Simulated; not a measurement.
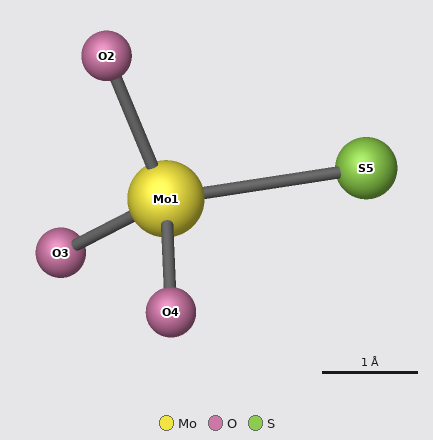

The structure (ball-and-stick view, seen at a tilt; atoms are numbered from 1 in the order of the input). Sticks mark near contacts.

## Single-point calculation of MoSO3 (charge −2)

- system: MoSO3, charge −2, multiplicity 5
- method: UKS wB97X/def2-SVP

Some settings of this run were made unusual or wrong on purpose. The geometry comes from this level: r2SCAN-D4/def2-SVPD. Figures and captions count atoms from 1; the log counts them from 0 in places.

### Log
```
Functional definition: wB97X
  name "wB97X"
  cite "Chai & Head-Gordon, J. Chem. Phys. 128, 084106 (2008) doi:10.1063/1.2834918"
  cite "Becke, J. Chem. Phys. 107, 8554 (1997) doi:10.1063/1.475007"
  parameter omega = 0.3/bohr
  parameter cx = 0.157706
  parameter cx1 = 0.726479
  parameter cx2 = 1.04760
  parameter cx3 = -5.70635
  parameter cx4 = 13.2794
  parameter css1 = -4.33879
  parameter css2 = 18.2308
  parameter css3 = -31.7430
  parameter css4 = 17.2901
  parameter cos1 = 2.37031
  parameter cos2 = -11.3995
  parameter cos3 = 6.58405
  parameter cos4 = -3.78132
  # The coefficients of nought are those of the uniform gas.
  exchange = spin_sum(e_x_unif_sr(omega)*poly(b97_u_x, 1 - cx, cx1, cx2, cx3, cx4)) + cx*exact_x_sr(omega)
      + exact_x_lr(omega)
  correlation = spin_sum(e_c_pw_same_spin*poly(b97_u_same, 1, css1, css2, css3, css4))
      + integral(e_c_pw_opposite_spin*poly(b97_u_opposite, 1, cos1, cos2, cos3, cos4))
these checks for a lower state are left out or cut short: starts
869 factors; integrals over basis functions are off by at most 1.2e-3 eV
197 factors; integrals over basis functions are off by at most 7.1e-6 eV
mean field evaluation 1: about -18805.8522 eV, gradient 3.9e1 eV
mean field evaluation 2: about -18768.1522 eV, gradient 1.0e2 eV
mean field evaluation 4: about -18815.6182 eV, gradient 4.6e0 eV
mean field evaluation 8: about -18816.1451 eV, gradient 7.6e-1 eV
mean field evaluation 16: about -18816.3601 eV, gradient 1.7e-1 eV
mean field evaluation 32: about -18816.9811 eV, gradient 1.9e-2 eV
mean field -18816.98110748 eV, -691.5113010920 hartree, gradient 3.6e-6 eV, S^2 6.043908; 0 other end points of the search recorded, 0 dependent functions left out
the calculation of the forces begins
reference -18816.98106576 eV, -691.5112995588 hartree; 30, 26 occupied and 61, 65 virtual orbitals, 869 factors
Total energy: -18816.98106576 eV, -691.5112995588 hartree
Atom 0 at     0.044514     0.076552     0.031921 Å, force    -3.137085     1.192665    -2.173903 eV/Å
Atom 1 at     0.070416     0.082671     1.789622 Å, force     0.549994    -0.395219     6.140717 eV/Å
Atom 2 at     1.702598     0.109979    -0.551036 Å, force     5.956585    -0.304395    -1.611899 eV/Å
Atom 3 at    -0.770532     1.533202    -0.519533 Å, force    -1.775869     2.122461    -1.213705 eV/Å
Atom 4 at    -1.046996    -1.802403    -0.750984 Å, force    -1.593624    -2.615511    -1.141210 eV/Å
Dipole moment:     0.085800    -0.286697     0.056523 e Å
Checks for a lower state left out: starts
```

This output came from the following input.

### The input
```yaml
crystal:
  periodic: [false, false, false]
  atoms:
    - {symbol: Mo, position_ang: [0.044514, 0.076552, 0.031921]}
    - {symbol: O, position_ang: [0.070416, 0.082671, 1.789622]}
    - {symbol: O, position_ang: [1.702598, 0.109979, -0.551036]}
    - {symbol: O, position_ang: [-0.770532, 1.533202, -0.519533]}
    - {symbol: S, position_ang: [-1.046996, -1.802403, -0.750984]}
basis:
  gaussian: {orbitals: def2-SVP}
total_charge: -2
magnetization: {spin_polarized: true, initial_magnetization: 4}
hamiltonian: {xc: {name: wB97X}}
scf: {omitted_lower_state_checks: [starts]}
output: {forces: true}
```

Launch command:
```bash
dft run in.yaml --threads 4 --pin off --events-out ev --progress --plain --max-ram 3916MiB
```

### What the run reported

| quantity | value |
| --- | --- |
| outcome | converged |
| total energy | −18816.9811 eV |
| ⟨S²⟩ | 6.044 |
| SCF solution under orbital rotations | stable |
| largest force (length of the vector) | 6.178 eV/Å |
| hardware | 4 threads of Arm Neoverse V1, 23 GiB of memory available, shared host |
| wall time | 22 s (CPU time 84 s) |
| peak memory | 0.45 GiB |

### Diagnosis

This input holds a deliberate fault: spin. The run converged all the same; its numbers are those of the faulty input and shouldn't be used. A multiply charged ion in the gas phase: its levels are not those in solution or in a crystal.
